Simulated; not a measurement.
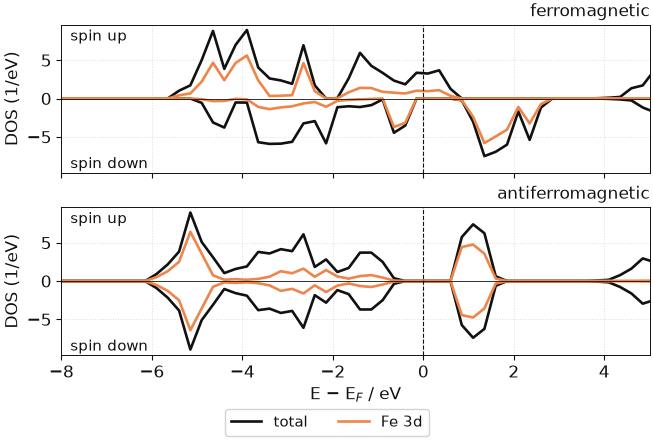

Spin-resolved densities of states of KFeS₂, space group C2/c (No. 15), 8 atoms in the cell, in two magnetic states on the same cell (spin down negative; each from its own Fermi level). Level of theory: DFT with r2SCAN, PAW plane waves, spin-polarised, 3×3×4 k mesh, 500 eV cutoff, Fermi-Dirac smearing of 0.1 eV.

**How does the magnetic order change the electronic structure?**

Ferromagnetic: net moment 6.0 μB, local moments 6.5 μB in all, half-metal; antiferromagnetic: net moment 0.0 μB, local moments 7.5 μB in all, gap 1.27 eV.

**Which of these states is lowest in energy?**

The antiferromagnetic one; the ferromagnetic state lies 142 meV an atom higher. Other orders weren't compared here.

Cost: of two timed runs behind this (inputs of 8 atoms), the shorter took 3 min of wall time and the longer 6.1 min, on one thread (processor not recorded). The program was a development build.
